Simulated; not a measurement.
## MgO (Periclase, Fm-3m): ε∞ along the axis against strain, fitted and tested on a withheld row

The database entry behind the starting cell differs from later determinations by our own check (about 0.1 % long), so it need not match the best structure at ambient conditions.

System: MgO (Periclase, Fm-3m), 1 O and 1 Mg in the cell. From the study “MgO (Periclase, Fm-3m) under uniaxial strain along [001]”.

Method: DFT PBEsol, scalar-relativistic, plane waves, PAW; PAW set soft_1. Settings shared by all rows: cutoff 420 eV. The PAW files were made for PBE; the program adapts parts of them to the functional of the run, but their partial waves stay those of PBE, an approximation that was not tested in this session. Only the zone centre was solved, so an instability at another wavevector cannot show here.

Stress is positive in compression; energies are extrapolated to zero smearing, and E0 is that at rest; the edges not held and the atoms are relaxed in each cell.

The table, with one value held back:

```
strain (%)  ε∞ along the axis
        -4             3.1410
        -3                  ?
        -2             3.1927
        -1             3.2189
         0             3.2451
         1             3.2714
         2             3.2977
         3             3.3240
         4             3.3502
```

Q: What ε∞ along the axis should the row at strain = -3 % hold? Fit a suitable law to the other rows.

**Law.** No simple law fixes how ε∞ follows the strain; it is smooth while the state stays the same, so a cubic is fitted. In symbols, ε∞ = c0 + c1 x + c2 x² + c3 x³, x in %.

**Fit.** Least squares on 8 rows gives c0 = 3.2451, c1 = 0.026277, c2 = 3.0992e-5 and c3 = -7.8814e-6.

```
strain (%)  computed      fit  computed − fit
        -4    3.1410  3.14099         0.00001
        -2    3.1927  3.19273        -0.00003
        -1    3.2189  3.21886         0.00004
         0    3.2451  3.24510         0.00000
         1    3.2714  3.27140         0.00000
         2    3.2977  3.29771        -0.00001
         3    3.3240  3.32400         0.00000
         4    3.3502  3.35020         0.00000
```

At zero strain ε∞ changes by 0.81 % for each percent of strain.

**Prediction.** At strain = -3 % the law predicts 3.16676. The computed value is 3.1668, within one unit of its last digit of the prediction. The row lies between fitted rows, so this is an interpolation. The miss is of the size of the rounding of the printed values.

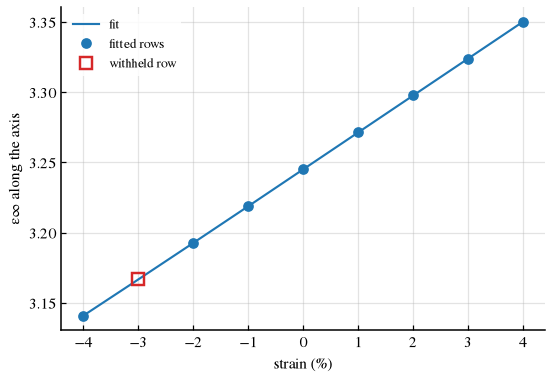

The rows, the fitted law and the withheld row.

Wall times in the study that this comes from, which may hold more runs than are used here (PBEsol, MgO, 2 atoms, cutoff 420 eV), all on 4 threads of Intel Xeon at 2.50GHz (Skylake/Cascade Lake), shared host:

| run | k-mesh | runs | wall time |
| --- | --- | --- | --- |
| cell relaxation | 10×10×10 | 1 | 14 s |
| cell relaxation | 12×12×12 | 9 | 9 to 27 s each |
| DFPT phonons | 12×12×12 | 9 | 34 to 66 s each |

[Logs are printed without paths, hosts, clocks, repeated set-up lines and the standing remarks that a program may print on its own settings, such as how far it seeks lower states.]

[Hosts, paths, dates, database ids (printed as entryN), source tags and the programs' standing remarks are cut or masked in the printed files.]
